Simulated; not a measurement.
## CH₆FNSi: single-point calculation

The run: single-point calculation of CH₆FNSi, SMILES NC(F)[SiH3]. Method and program: RKS wB97X/def2-SVPD.

The geometry comes from this level: PBE0-D4/def2-TZVP. Figures and captions count atoms from 1; the log counts them from 0 in places.

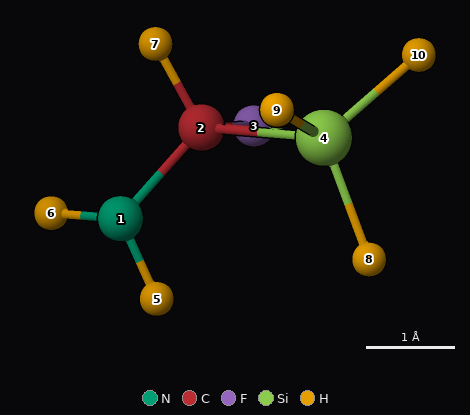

The structure as given in the input (ball-and-stick view, seen at a tilt; atoms are numbered from 1 in the order of the input).

Input:
```yaml
crystal:
  periodic: [false, false, false]
  atoms:
    - {symbol: N, position_ang: [-0.709346, 1.106177, -0.683676]}
    - {symbol: C, position_ang: [0.455500, 0.478494, -0.215259]}
    - {symbol: F, position_ang: [1.309789, 0.039188, -1.266284]}
    - {symbol: Si, position_ang: [0.043507, -1.040192, 0.858660]}
    - {symbol: H, position_ang: [-1.314635, 0.492150, -1.210329]}
    - {symbol: H, position_ang: [-0.533610, 1.953528, -1.206653]}
    - {symbol: H, position_ang: [1.050903, 1.206171, 0.345371]}
    - {symbol: H, position_ang: [-0.942284, -1.872066, 0.117618]}
    - {symbol: H, position_ang: [-0.551143, -0.588755, 2.142393]}
    - {symbol: H, position_ang: [1.274218, -1.825893, 1.121060]}
basis:
  gaussian: {orbitals: def2-SVPD}
hamiltonian: {xc: {name: wB97X}}
scf: {lower_state_search: full}
output: {forces: true}
```

Machine: 2 threads of Arm Neoverse V1, 23 GiB of memory available, shared host.

Command:
```bash
dft run in.yaml --threads 2 --pin off --events-out ev --progress --plain --max-ram 4352MiB
```

What the program printed:
```
Functional definition: wB97X
  name "wB97X"
  cite "Chai & Head-Gordon, J. Chem. Phys. 128, 084106 (2008) doi:10.1063/1.2834918"
  cite "Becke, J. Chem. Phys. 107, 8554 (1997) doi:10.1063/1.475007"
  parameter omega = 0.3/bohr
  parameter cx = 0.157706
  parameter cx1 = 0.726479
  parameter cx2 = 1.04760
  parameter cx3 = -5.70635
  parameter cx4 = 13.2794
  parameter css1 = -4.33879
  parameter css2 = 18.2308
  parameter css3 = -31.7430
  parameter css4 = 17.2901
  parameter cos1 = 2.37031
  parameter cos2 = -11.3995
  parameter cos3 = 6.58405
  parameter cos4 = -3.78132
  # The coefficients of nought are those of the uniform gas.
  exchange = spin_sum(e_x_unif_sr(omega)*poly(b97_u_x, 1 - cx, cx1, cx2, cx3, cx4)) + cx*exact_x_sr(omega)
      + exact_x_lr(omega)
  correlation = spin_sum(e_c_pw_same_spin*poly(b97_u_same, 1, css1, css2, css3, css4))
      + integral(e_c_pw_opposite_spin*poly(b97_u_opposite, 1, cos1, cos2, cos3, cos4))
1150 factors; their error is unknown
501 factors; integrals over basis functions are off by at most 1.1e-5 eV
mean field evaluation 1: about -13208.8242 eV, gradient 3.8e1 eV
mean field evaluation 2: about -13209.5866 eV, gradient 3.5e1 eV
mean field evaluation 4: about -13211.6153 eV, gradient 1.8e0 eV
mean field evaluation 8: about -13211.6428 eV, gradient 5.2e-2 eV
mean field evaluation 16: about -13208.8497 eV, gradient 3.8e1 eV
mean field -13211.64276077 eV, -485.5189162851 hartree, gradient 3.6e-5 eV, S^2 0.000000; 0 other end points of the search recorded, 0 dependent functions left out
the calculation of the forces begins
reference -13211.64272506 eV, -485.5189149729 hartree; 21, 21 occupied and 114, 114 virtual orbitals, 1150 factors
Total energy: -13211.64272506 eV, -485.5189149729 hartree
Atom 0 at    -0.709346     1.106177    -0.683676 Å, force     0.009731     0.055942    -0.072434 eV/Å
Atom 1 at     0.455500     0.478494    -0.215259 Å, force    -0.056867    -0.118846     0.221768 eV/Å
Atom 2 at     1.309789     0.039188    -1.266284 Å, force     0.078916    -0.025260    -0.173073 eV/Å
Atom 3 at     0.043507    -1.040192     0.858660 Å, force     0.019330    -0.089482     0.049579 eV/Å
Atom 4 at    -1.314635     0.492150    -1.210329 Å, force    -0.152292    -0.078247    -0.081930 eV/Å
Atom 5 at    -0.533610     1.953528    -1.206653 Å, force    -0.019673     0.138049    -0.052328 eV/Å
Atom 6 at     1.050903     1.206171     0.345371 Å, force     0.142427     0.153534     0.082867 eV/Å
Atom 7 at    -0.942284    -1.872066     0.117618 Å, force    -0.060093    -0.038498    -0.054297 eV/Å
Atom 8 at    -0.551143    -0.588755     2.142393 Å, force    -0.034407     0.041123     0.067386 eV/Å
Atom 9 at     1.274218    -1.825893     1.121060 Å, force     0.072927    -0.038313     0.012462 eV/Å
Dipole moment:    -0.201998     0.164699     0.052128 e Å
```

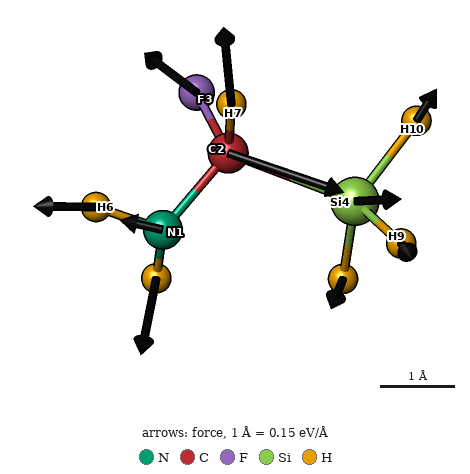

Forces on the atoms as black arrows (ball-and-stick view, seen at a tilt; atoms are numbered from 1 in the order of the input). The largest act on C2 (0.26 eV/Å); H7 (0.23 eV/Å); F3 (0.19 eV/Å); H5 (0.19 eV/Å), among others. The geometry is not a stationary point of this energy.

Results in brief:

- outcome: converged
- total energy: −13211.6427 eV
- SCF solution under orbital rotations: stable
- largest force (length of the vector): 0.258 eV/Å
- dipole moment: 1.28 D
- wall time: 8 s (CPU time 15 s)
- peak memory: 0.39 GiB
